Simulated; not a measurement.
# C_N in AlN (F-43m), charge +1

One charge state (+1) of a substitutional impurity in AlN (F-43m), run in a cell of 54 host atoms with 1 N taken out and 1 C put in.

Method: plane-wave PAW DFT, r2SCAN; relaxation and single points of a defect supercell at fixed charge in a uniform background.

## 1. Starting point

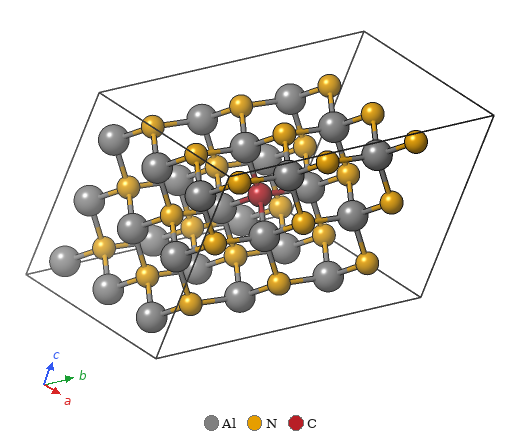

Start, viewed slightly off an axis; aluminium grey, nitrogen orange, carbon red.

The cell holds 54 atoms: 27 Al, 26 N and 1 C. Cell: a = 9.269 Å, b = 9.269 Å, c = 9.269 Å, α = 60.0°, β = 60.0°, γ = 60.0°. It derives from AlN (space group F-43m). Nearest the centre at fractional (0.417, 0.417, 0.417): C28 at 0.00 Å, Al29 at 1.89 Å, Al45 at 1.89 Å, Al33 at 1.89 Å, Al27 at 1.89 Å, N30 at 3.09 Å, N24 at 3.09 Å, N12 at 3.09 Å. The cell carries charge +1.

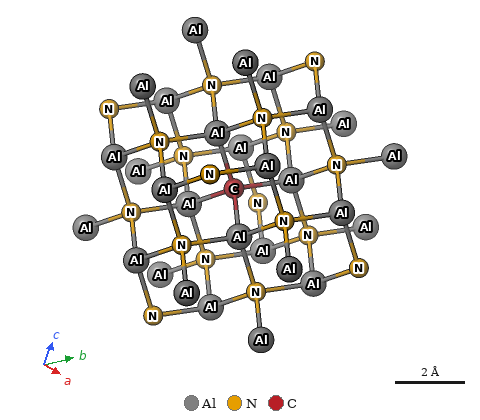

The atoms within 5 Å of the centre.

Structure file:

```xyz
54
Lattice="0.0000 6.5542 6.5542 6.5542 0.0000 6.5542 6.5542 6.5542 0.0000" Properties=species:S:1:pos:R:3 pbc="T T T"
Al    0.0000    0.0000    0.0000
N     1.0924    1.0924    1.0924
Al    2.1847    2.1847    0.0000
N     3.2771    3.2771    1.0924
Al    4.3695    4.3695    0.0000
N     5.4618    5.4618    1.0924
Al    2.1847    0.0000    2.1847
N     3.2771    1.0924    3.2771
Al    4.3695    2.1847    2.1847
N     5.4618    3.2771    3.2771
Al    6.5542    4.3695    2.1847
N     7.6466    5.4618    3.2771
Al    4.3695    0.0000    4.3695
N     5.4618    1.0924    5.4618
Al    6.5542    2.1847    4.3695
N     7.6466    3.2771    5.4618
Al    8.7389    4.3695    4.3695
N     9.8313    5.4618    5.4618
Al    0.0000    2.1847    2.1847
N     1.0924    3.2771    3.2771
Al    2.1847    4.3695    2.1847
N     3.2771    5.4618    3.2771
Al    4.3695    6.5542    2.1847
N     5.4618    7.6466    3.2771
Al    2.1847    2.1847    4.3695
N     3.2771    3.2771    5.4618
Al    4.3695    4.3695    4.3695
C     5.4618    5.4618    5.4618
Al    6.5542    6.5542    4.3695
N     7.6466    7.6466    5.4618
Al    4.3695    2.1847    6.5542
N     5.4618    3.2771    7.6466
Al    6.5542    4.3695    6.5542
N     7.6466    5.4618    7.6466
Al    8.7389    6.5542    6.5542
N     9.8313    7.6466    7.6466
Al    0.0000    4.3695    4.3695
N     1.0924    5.4618    5.4618
Al    2.1847    6.5542    4.3695
N     3.2771    7.6466    5.4618
Al    4.3695    8.7389    4.3695
N     5.4618    9.8313    5.4618
Al    2.1847    4.3695    6.5542
N     3.2771    5.4618    7.6466
Al    4.3695    6.5542    6.5542
N     5.4618    7.6466    7.6466
Al    6.5542    8.7389    6.5542
N     7.6466    9.8313    7.6466
Al    4.3695    4.3695    8.7389
N     5.4618    5.4618    9.8313
Al    6.5542    6.5542    8.7389
N     7.6466    7.6466    9.8313
Al    8.7389    8.7389    8.7389
N     9.8313    9.8313    9.8313
```

Screening for the image-charge correction: ε∞ = 4.64, ε0 = 8.51, computed on the host (DFPT, PBEsol, on the r2SCAN cell), and a cell off the functional's own equilibrium shifts the ionic part.

The cell's shortest repeat is 9.3 Å.

The total moment is held at 2 μB.

## 2. Geometry, r2SCAN

Each atom starts 0.05 Å or so off its site in a random direction: a symmetric start keeps its symmetry, and would miss off-centre moves and Jahn–Teller distortions. Forces are taken at one point at (¼, ¼, ¼). The cell holds 1 electron fewer than the neutral one, with a uniform background that keeps it neutral on the whole. The moment is locked at 2 μB to get this spin state; other moments, where tried, are runs of their own.

qp1_M2.relax/input.yaml

```yaml
crystal:
  lattice:
    - [0.0, 2.18472995, 2.18472995]
    - [2.18472995, 0.0, 2.18472995]
    - [2.18472995, 2.18472995, 0.0]
  atoms:
    - { symbol: Al, position: [0.0, 0.0, 0.0] }
    - { symbol: "N", position: [0.25, 0.25, 0.25] }
  supercell: [3, 3, 3]
  defects: [{ substitution: { at: 27, symbol: C } }]
total_charge: 1
basis:
  ecutwfc: 500
  xc_grid: 2
hamiltonian:
  xc: r2scan
  pseudopotentials: { kind: paw, paw: { folder: soft_1 } }
kpoints:
  mp_grid: { grid: [1, 1, 1], shift: [0.25, 0.25, 0.25] }
magnetization:
  spin_polarized: true
  initial_magnetization: 2
  spin_locking: { lock_magnetization: hard }
scf:
  occupations: { method: fixed }
  max_iter: 80
output:
  forces: true
  charged_corrections: { epsilon: 4.64, static_epsilon: 8.51 }
relax:
  f_tol: 0.02
  max_steps: 80
  random_displacement: { amplitude: 0.05, seed: 8935 }
checkpoint:
  write: "../qp1_M2.relax.run"
  compress: false
  write_wavefunctions: true
  write_every: 100000
```

Started as:

```console
$ dft run input.yaml --threads 4 --pin off --max-ram 7536MiB --backend cpu --events-out ev --progress --plain --runs-dir out
```

Numbers of over 12 decimals in the logs are rounded to 6 here.

The log of the run:

```text
[... repeated set-up lines and file paths are left out, and long positions are rounded to six places ...]
Warning: This run holds its total moment fixed (magnetization.spin_locking.lock_magnetization: hard) and mixes its density by anderson or broyden (scf.mixing.algorithm, typed or taken by auto). [...]
Engine: dft, aarch64-unknown-linux-gnu
Pseudopotentials: kind: paw
Pseudopotential: Al, paw, valence charge 3, recommended cutoff 500 eV (meta_gga), soft_1/Al.paw
Pseudopotential: N, paw, valence charge 5, recommended cutoff 500 eV (meta_gga), soft_1/N.paw
Pseudopotential: C, paw, valence charge 4, recommended cutoff 500 eV (meta_gga), soft_1/C.paw
Functional definition: r2SCAN
  parameter k0 = 0.174
  parameter k1 = 0.065
  parameter a1 = 4.9479
  exchange = r2scan_x(k0 = k0, k1 = k1, a1 = a1)
  correlation = r2scan_c
Crystal: 54 atoms, lattice volume = 563.102 Å³
Basis set: ecut = 500 eV, 14331 PW (Γ), exchange–correlation on 144×144×144 points (8 copies of the dense FFT grid, shifted against one another)
Bands: 162, of which v1, the nominal top of the filled ones, is band 107 counted from 1 (106 counted from 0)
Symmetry: 1 space group operations
k-points: 1
Non-local potential: Al, projectors of the file, l = 0: 2, l = 1: 2, l = 2: 1
Non-local potential: N, projectors of the file, l = 0: 2, l = 1: 2, l = 2: 1
Non-local potential: C, projectors of the file, l = 0: 2, l = 1: 2, l = 2: 1
PAW form: soft (Blöchl's): semilocal exchange-correlation on the pseudo side does not see the compensation charge
PAW frozen core: Al, regenerated for the run's functional (the file was generated under x = pbe(κ = 0.804, μ = 0.219515), c = pbe(β = 0.066725))
PAW frozen core: N, regenerated for the run's functional (the file was generated under x = pbe(κ = 0.804, μ = 0.219515), c = pbe(β = 0.066725))
PAW frozen core: C, regenerated for the run's functional (the file was generated under x = pbe(κ = 0.804, μ = 0.219515), c = pbe(β = 0.066725))
PAW one-centre angular grid: Al, 302 points (default); XC on 160 Gauss nodes
PAW one-centre angular grid: N, 302 points (default); XC on 160 Gauss nodes
PAW one-centre angular grid: C, 302 points (default); XC on 219 of its mesh's 2255 points in the sphere
Initial density: superposition of atomic densities (chi_scale 0.1, normalization cell, long waves kept (reshape's long-wave potential 0.20 eV rms))
Starting moments: Σ|m| = 2 μB on 54 of 54 sites
Initial wavefunctions: pseudopotential atomic-orbital guess
Functional: x = r2scan, c = r2scan; τ floored in thin density (d = 2e-4 eV/Å³)
SCF iter   1: F=—  HF=-24964.340617 eV  |F-HF|=—  |Δ(HF+E_count)|=         —  Δρ=7.10e-2 (↑7.10e-2 ↓6.91e-2)  dr2=1.44e2  dr2_τ=3.78e0  dr2_m=2.86e-1  M=2.000 μB ∫|m|=2.003 μB  β_m=1.20  ethr=3.10e-3  ⟨swp⟩=5.0  Hψ=1068  notcnv=0  defer=102
preconditioner: auto → Resta (q_TF=auto, 2.322 Å⁻¹)  ε∞=3.3  [insulator: Δε(μ)=0.165 eV  Ē_g=15.059 eV  n_scr=112 (ndim 8)  ℏωp=22.9 eV  f_vac=0.000  ε∞_Penn≈3.3]
spin=Collinear: Resta preconditioning applied to the charge; magnetization (m = ρ↑ − ρ↓) channel mixes plain (no charge-response kernel on spin).
SCF iter   2: F=—  HF=-24936.090383 eV  |F-HF|=—  |Δ(HF+E_count)|=    2.83e1  Δρ=3.83e-2 (↑3.66e-2 ↓3.83e-2)  dr2=3.76e1  dr2_τ=3.83e-1  dr2_m=4.35e-1  M=2.000 μB ∫|m|=2.365 μB  β_m=1.20  ethr=3.10e-3  ⟨swp⟩=3.0  Hψ=566  notcnv=0  defer=104  κ⁻¹=1.0e0(r=1)
SCF iter   3: F=—  HF=-24931.930945 eV  |F-HF|=—  |Δ(HF+E_count)|=    4.16e0  Δρ=1.97e-2 (↑1.96e-2 ↓1.97e-2)  dr2=7.23e0  dr2_τ=7.49e-2  dr2_m=1.09e-1  M=2.000 μB ∫|m|=2.353 μB  β_m=1.20  ethr=3.10e-3  ⟨swp⟩=3.0  Hψ=447  notcnv=0  defer=105  κ⁻¹=1.2e-1(r=2)
SCF iter   4: F=—  HF=-24932.371191 eV  |F-HF|=—  |Δ(HF+E_count)|=   4.40e-1  Δρ=1.32e-2 (↑1.32e-2 ↓1.30e-2)  dr2=2.18e0  dr2_τ=3.20e-2  dr2_m=1.78e-2  M=2.000 μB ∫|m|=2.248 μB  β_m=1.20  ethr=3.10e-3  ⟨swp⟩=3.0  Hψ=527  notcnv=0  defer=101  κ⁻¹=2.5e-2(r=3)
SCF iter   5: F=—  HF=-24932.693051 eV  |F-HF|=—  |Δ(HF+E_count)|=   3.22e-1  Δρ=9.59e-3 (↑7.19e-3 ↓9.59e-3)  dr2=1.26e0  dr2_τ=1.49e-2  dr2_m=4.30e-2  M=2.000 μB ∫|m|=2.238 μB  β_m=1.20  ethr=1.02e-3  ⟨swp⟩=2.0  Hψ=312  notcnv=0  defer=105  κ⁻¹=3.8e-3(r=4)
SCF iter   6: F=—  HF=-24932.666843 eV  |F-HF|=—  |Δ(HF+E_count)|=   2.62e-2  Δρ=6.15e-3 (↑6.15e-3 ↓6.12e-3)  dr2=4.54e-1  dr2_τ=7.10e-3  dr2_m=1.54e-3  M=2.000 μB ∫|m|=2.233 μB  β_m=1.20  ethr=5.91e-4  ⟨swp⟩=2.0  Hψ=394  notcnv=0  defer=105  κ⁻¹=2.9e-3(r=5)
SCF iter   7: F=—  HF=-24932.736844 eV  |F-HF|=—  |Δ(HF+E_count)|=   7.00e-2  Δρ=3.96e-3 (↑1.53e-3 ↓3.96e-3)  dr2=2.69e-1  dr2_τ=3.68e-3  dr2_m=1.77e-2  M=2.000 μB ∫|m|=2.255 μB  β_m=1.20  ethr=2.12e-4  ⟨swp⟩=2.0  Hψ=452  notcnv=0  defer=105  κ⁻¹=4.6e-4(r=6)
SCF iter   8: F=—  HF=-24932.721996 eV  |F-HF|=—  |Δ(HF+E_count)|=   1.48e-2  Δρ=1.02e-3 (↑6.60e-4 ↓1.02e-3)  dr2=1.20e-2  dr2_τ=2.31e-4  dr2_m=1.01e-3  M=2.000 μB ∫|m|=2.225 μB  β_m=1.20  ethr=1.26e-4  ⟨swp⟩=2.5  Hψ=450  notcnv=0  defer=106  κ⁻¹=7.9e-5(r=7)
SCF iter   9: F=—  HF=-24932.722963 eV  |F-HF|=—  |Δ(HF+E_count)|=   9.66e-4  Δρ=4.99e-4 (↑4.55e-4 ↓4.99e-4)  dr2=3.15e-3  dr2_τ=5.04e-5  dr2_m=8.18e-5  M=2.000 μB ∫|m|=2.223 μB  β_m=1.20  ethr=5.62e-6  ⟨swp⟩=2.0  Hψ=394  notcnv=0  defer=106  κ⁻¹=1.6e-5(r=8)
SCF iter  10: F=—  HF=-24932.723262 eV  |F-HF|=—  |Δ(HF+E_count)|=   2.99e-4  Δρ=2.97e-4 (↑2.07e-4 ↓2.97e-4)  dr2=1.06e-3  dr2_τ=1.72e-5  dr2_m=6.12e-5  M=2.000 μB ∫|m|=2.225 μB  β_m=1.20  ethr=1.47e-6  ⟨swp⟩=2.0  Hψ=443  notcnv=0  defer=106  κ⁻¹=1.1e-5(r=8)
SCF iter  11: F=—  HF=-24932.723383 eV  |F-HF|=—  |Δ(HF+E_count)|=   1.21e-4  Δρ=1.13e-4 (↑1.02e-4 ↓1.13e-4)  dr2=1.73e-4  dr2_τ=2.20e-6  dr2_m=4.07e-6  M=2.000 μB ∫|m|=2.224 μB  β_m=1.20  ethr=4.94e-7  ⟨swp⟩=2.0  Hψ=324  notcnv=0  defer=106  κ⁻¹=2.3e-5(r=8)
SCF iter  12: F=—  HF=-24932.723434 eV  |F-HF|=—  |Δ(HF+E_count)|=   5.16e-5  Δρ=4.19e-5 (↑4.19e-5 ↓3.75e-5)  dr2=2.42e-5  dr2_τ=2.37e-7  dr2_m=6.81e-7  M=2.000 μB ∫|m|=2.224 μB  β_m=1.20  ethr=8.09e-8  ⟨swp⟩=2.5  Hψ=420  notcnv=0  defer=106  κ⁻¹=6.6e-6(r=8)
SCF iter  13: F=—  HF=-24932.723436 eV  |F-HF|=—  |Δ(HF+E_count)|=   2.08e-6  Δρ=2.21e-5 (↑2.21e-5 ↓2.01e-5)  dr2=7.01e-6  dr2_τ=9.62e-8  dr2_m=1.85e-7  M=2.000 μB ∫|m|=2.224 μB  β_m=1.20  ethr=4.67e-9  ⟨swp⟩=3.0  Hψ=754  notcnv=0  κ⁻¹=3.8e-6(r=8)
SCF iter  14: F=-24932.723436 eV  HF=-24932.723436 eV  |F-HF|=1.26e-7  |Δ(HF+E_count)|=   3.27e-7  Δρ=1.07e-5 (↑9.84e-6 ↓1.07e-5)  dr2=1.19e-6  dr2_τ=2.59e-8  dr2_m=7.74e-8  M=2.000 μB ∫|m|=2.224 μB  ethr=3.28e-9  ⟨swp⟩=3.0  Hψ=708  notcnv=0
SCF 1 converged in 14 iterations: F = -24932.723436 eV  dr2 = 1.19e-6
[...]
SCF iter   1: F=—  HF=-24934.805989 eV  |F-HF|=—  |Δ(HF+E_count)|=         —  Δρ=1.02e-4 (↑9.61e-5 ↓1.02e-4)  dr2=2.50e-4  dr2_τ=1.69e-4  dr2_m=1.51e-6  M=2.000 μB ∫|m|=2.213 μB  β_m=1.20  ethr=1.32e-6  ⟨swp⟩=4.0  Hψ=641  notcnv=0  defer=105
SCF iter   2: F=—  HF=-24934.805960 eV  |F-HF|=—  |Δ(HF+E_count)|=   2.90e-5  Δρ=7.16e-5 (↑7.05e-5 ↓7.16e-5)  dr2=1.31e-4  dr2_τ=3.37e-7  dr2_m=1.57e-7  M=2.000 μB ∫|m|=2.213 μB  β_m=1.20  ethr=1.17e-7  ⟨swp⟩=1.5  Hψ=341  notcnv=0  defer=94  κ⁻¹=1.0e0(r=1)
SCF iter   3: F=—  HF=-24934.805924 eV  |F-HF|=—  |Δ(HF+E_count)|=   3.60e-5  Δρ=3.36e-5 (↑3.29e-5 ↓3.36e-5)  dr2=2.67e-5  dr2_τ=1.18e-7  dr2_m=2.90e-8  M=2.000 μB ∫|m|=2.213 μB  β_m=1.20  ethr=6.13e-8  ⟨swp⟩=2.5  Hψ=381  notcnv=0  defer=94  κ⁻¹=2.0e-1(r=2)
SCF iter   4: F=—  HF=-24934.805687 eV  |F-HF|=—  |Δ(HF+E_count)|=   2.37e-4  Δρ=1.54e-5 (↑1.54e-5 ↓1.51e-5)  dr2=3.90e-6  dr2_τ=3.23e-8  dr2_m=5.47e-9  M=2.000 μB ∫|m|=2.213 μB  β_m=1.20  ethr=1.25e-8  ⟨swp⟩=2.0  Hψ=392  notcnv=0  defer=94  κ⁻¹=7.3e-3(r=3)
SCF iter   5: F=—  HF=-24934.805687 eV  |F-HF|=—  |Δ(HF+E_count)|=   2.24e-7  Δρ=6.69e-6 (↑6.69e-6 ↓6.57e-6)  dr2=6.52e-7  dr2_τ=4.81e-9  dr2_m=5.27e-9  M=2.000 μB ∫|m|=2.213 μB  β_m=1.20  ethr=1.82e-9  ⟨swp⟩=2.0  Hψ=390  notcnv=0  defer=94  κ⁻¹=6.9e-4(r=4)
SCF iter   6: F=—  HF=-24934.805687 eV  |F-HF|=—  |Δ(HF+E_count)|=   7.16e-8  Δρ=2.86e-6 (↑2.86e-6 ↓2.78e-6)  dr2=1.14e-7  dr2_τ=1.23e-9  dr2_m=3.54e-9  M=2.000 μB ∫|m|=2.213 μB  β_m=1.20  ethr=3.05e-10  ⟨swp⟩=2.5  Hψ=414  notcnv=0  defer=94  κ⁻¹=4.2e-4(r=5)
SCF iter   7: F=-24934.805687 eV  HF=-24934.805687 eV  |F-HF|=7.20e-9  |Δ(HF+E_count)|=   4.79e-8  Δρ=1.21e-6 (↑1.17e-6 ↓1.21e-6)  dr2=2.00e-8  dr2_τ=1.77e-10  dr2_m=2.27e-10  M=2.000 μB ∫|m|=2.213 μB  ethr=4.67e-11  ⟨swp⟩=3.0  Hψ=708  notcnv=0
SCF 6 converged in 7 iterations: F = -24934.805687 eV  dr2 = 2.00e-8
relax step   6: F+E_penalty+E_count = -24934.80568739 eV  Δ(F+E_penalty+E_count) = -4.186e-4 eV  max|allowed force component| = 8.136e-3 eV/Å  Δτ_max = 0.0024 Å  (7 SCF iters, accepted)
NSCF: frozen V_eff on 1 k-points
the band table was solved once a step of the walk had ended and its energy, with any forces and stress, was formed, with the checks that follow a solve (1853 applications of the Hamiltonian). They found nothing against the state; [...]
iter 1 solved again at ethr=9.40e-12 eV; its pass at ethr=3.10e-3 eV (dr2=2.01e-8 eV) is discarded
SCF iter   1: F=—  HF=-24934.805687 eV  |F-HF|=—  |Δ(HF+E_count)|=         —  Δρ=1.21e-6 (↑1.17e-6 ↓1.21e-6)  dr2=2.00e-8  dr2_τ=1.76e-10  dr2_m=2.27e-10  M=2.000 μB ∫|m|=2.213 μB  β_m=1.20  ethr=9.40e-12  ⟨swp⟩=1.0  Hψ=906  notcnv=0
SCF iter   2: F=-24934.805687 eV  HF=-24934.805687 eV  |F-HF|=4.78e-9  |Δ(HF+E_count)|=   4.77e-9  Δρ=8.73e-7 (↑8.66e-7 ↓8.73e-7)  dr2=1.10e-8  dr2_τ=8.22e-11  dr2_m=8.63e-12  M=2.000 μB ∫|m|=2.213 μB  ethr=9.36e-12  ⟨swp⟩=2.0  Hψ=546  notcnv=0
SCF 7 converged in 2 iterations: F = -24934.805687 eV  dr2 = 1.10e-8
NSCF: frozen V_eff on 1 k-points
the band table was solved once a step of the walk had ended and its energy, with any forces and stress, was formed, with the checks that follow a solve (1271 applications of the Hamiltonian). They found nothing against the state; [...]
SCF converged after 2 iterations
Stability not checked: this state was not tested for a lower state beside it, because the mixer in use, unlike msr1, does not test its closes by its own steps (another_mixer; see scf.mixing.algorithm and scf.lower_state_search)
Magnetization: 2.0000 μB (108.0000 up, 106.0000 down)
Absolute magnetization: 2.2177 μB (∫|ρ↑−ρ↓|, with the PAW one-centre terms)
Spin contamination: 0.0119 ħ² per cell (⟨S²⟩ above its minimum at these occupations)
Per-site moments (μB) at R_I (Å): [(8.157030532446376e-6, 0.779210), (-0.000883745, 0.776845), (0.00245028, 0.776877), [... 51 left out ...]
Free energy (F): -24934.805687 eV
Harris-Foulkes:  -24934.805687 eV  (|F-HF|=4.78e-9)
Internal energy: -24934.805687 eV  (E = F + TS)
E sigma→0 (E₀):  -24934.805687 eV
Fermi energy:    6.863870 (↑ 6.690153, ↓ 6.863870) eV
--- Per-component energies (eV) ---
  E_band       = 314.741145
  E_kinetic    = 4208.474547
  E_local      = -5589.795848  (includes V_loc(G=0)·N_el)
  E_nonlocal   = 1165.343700
  E_hartree    = 2080.701206
  E_xc         = -2576.539860
  E_vxc        = -3146.941497  (∫ρ·V_xc dr)
  E_paw        = -16306.134549  (= ΣΔE_a)
  E_vpaw       = -650.946369  (= ΣTr[D̂ρ^β])
  E_aug_tail   = -0.000207  (compensation charges beyond the density's cutoff)
  E_vtau       = 167.204934  (kinetic-family band-sum trace: ∫τ·v_τ [+ j·A + Jᵃ·Aᵃ] dr)
  E_ewald      = -7914.438299
  E_core_change = -2.416377  (= ΣΔE_core)
  E_smearing   = -0.000000  (= −TS)
  E_closure    = 0.000000  (closes the sum)
  E_deformation_potential = 17.220580  (in the stress; not in F)
  Σ components = -24934.805687   (vs F -24934.805687, Δ=0.00e0)
--- Forces (eV/Å), atoms counted from 1 ---
  atom   1  Al     0.00114493    -0.00249212    -0.00273511
  atom   2  N     -0.00051047    -0.00111204    -0.00154278
  [... 9 atoms left out ...]
  atom  12  N      0.00105665     0.00024229    -0.00119328
  [... 3 atoms left out ...]
  atom  16  N      0.00133537    -0.00003517    -0.00069714
  [... 10 atoms left out ...]
  atom  27  Al    -0.00621587    -0.00302702     0.00236934
  atom  28  C      0.00788167     0.00611738     0.00042025
  atom  29  Al    -0.00504631    -0.00285074     0.00132190
  atom  30  N     -0.00096910    -0.00090837     0.00282908
  [... 2 atoms left out ...]
  atom  33  Al    -0.00508572    -0.00321286    -0.00332972
  atom  34  N     -0.00083857     0.00191404     0.00068753
  [... 10 atoms left out ...]
  atom  45  Al    -0.00641033    -0.00186816    -0.00270347
  atom  46  N      0.00068297    -0.00060511    -0.00029027
  [... 8 atoms left out ...]
  max |Σ_I F_I| component: 1.36e-2 eV/Å
--- Charged-cell corrections in eV (Makov–Payne, q = +1.000 e, ε = 8.510) ---
  F (periodic)     = -24934.805687  (uncorrected; the corrections below are reported, never added to it)
  E_corr1          = +0.295917  (monopole, q²α_M/2εL)
  F Makov-Payne    = -24934.509771  (F + E_corr1; no measured alignment; for a localised charge, not one spread in a band: unchecked)
  no potential alignment in this run, which stands beside a crystal: run the host's input off dft write-host-input, and read the two finished runs by dft place-levels (neither reads a slab, a wire or a sheet, whose cell leaves a vacuum)
--- Band table (eV) ---
  k-point 0 ↑: bands = ["-8.9188", "-8.1884", "-7.8447", "-7.8447", [... 154 left out ...] "17.9383", "18.0218", "18.6744", "18.7726"]
  k-point 0 ↓: bands = ["-8.8700", "-8.1428", "-7.7728", "-7.7727", [... 154 left out ...] "18.0628", "18.1143", "18.6969", "18.8032"]
--- Relaxed structure (6 steps of the walk, 6 accepted, 0 SCFs on fresh bases) ---
  F+E_penalty+E_count = -24934.80568739 eV   max|allowed force component| = 8.136e-3 eV/Å
  atoms:
    - { symbol: Al, position: [-0.001151, -0.000714, 6.614646924734118e-5] }
    - { symbol: N, position: [0.082605, 0.083065, 0.083831] }
    [... 9 atoms left out ...]
    - { symbol: N, position: [0.082398, 0.417349, 0.750108] }
    [... 3 atoms left out ...]
    - { symbol: N, position: [0.082428, 0.749343, 0.418133] }
    [... 10 atoms left out ...]
    - { symbol: Al, position: [0.326124, 0.326638, 0.327535] }
    - { symbol: C, position: [0.411889, 0.412363, 0.413030] }
    - { symbol: Al, position: [0.329456, 0.329945, 0.682995] }
    - { symbol: N, position: [0.417078, 0.417562, 0.752009] }
    [... 2 atoms left out ...]
    - { symbol: Al, position: [0.329521, 0.682210, 0.330776] }
    - { symbol: N, position: [0.417103, 0.751212, 0.418420] }
    [... 10 atoms left out ...]
    - { symbol: Al, position: [0.681691, 0.330048, 0.330774] }
    - { symbol: N, position: [0.750727, 0.417610, 0.418409] }
    [... 8 atoms left out ...]
```

Elapsed: 2.1 min, on 4 threads of Arm Neoverse V1, shared host; peak memory 1.8 GiB.

(Part 1 of 2 ends here.)

[Logs are printed without paths, hosts, clocks, repeated set-up lines and the standing remarks that a program may print on its own settings, such as how far it seeks lower states.]

[Hosts, paths, dates, database ids (printed as entryN), source tags and the programs' standing remarks are cut or masked in the printed files.]

[A defect's name tells the site on which it was built; relaxed atoms can leave that site.]

[For some hosts the program warned that the k-mesh of the response run may be too coarse for force constants and the static dielectric constant; such warnings are not shown here.]
